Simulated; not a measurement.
# Structure of Mg₃P₂O₈

Mg₃P₂O₈, monoclinic, space group P2₁/c (No. 14); a = 5.094 Å, b = 8.249 Å, c = 8.873 Å and β = 120.9°. Cell and atoms were relaxed with PBEsol.

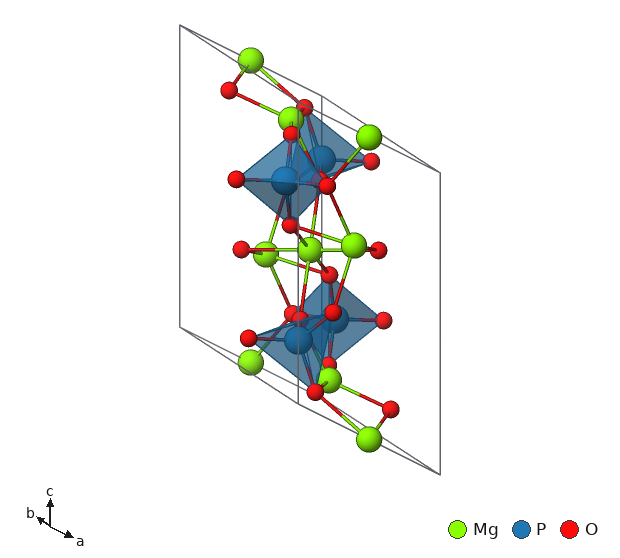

The P atoms sit inside the shaded polyhedra. The frame is the conventional cell. Atoms beyond the cell are drawn where they complete the neighbours of those inside.

Of the 6 Mg atoms in the cell, 4 have five O neighbours, 1.97–2.12 Å away. The other 2 have six O neighbours, two at 2.03 Å and four at 2.14–2.16 Å, at the corners of a distorted octahedron. Around each P lie four O, at the corners of a tetrahedron, 1.54–1.56 Å away. No two PO₄ tetrahedra have an atom in common. Each O is bound to two Mg and one P. The bonds link all atoms into one three-dimensional net.

With 2 formula units in a cell of 320.0 Å³ the density is 2.73 g/cm³.

Run time: 2.6 min on 4 threads of Arm Neoverse V2, shared host (cell relaxation, PBEsol, Mg3P2O8, 26 atoms, k-mesh 6×4×4, cutoff 420 eV).
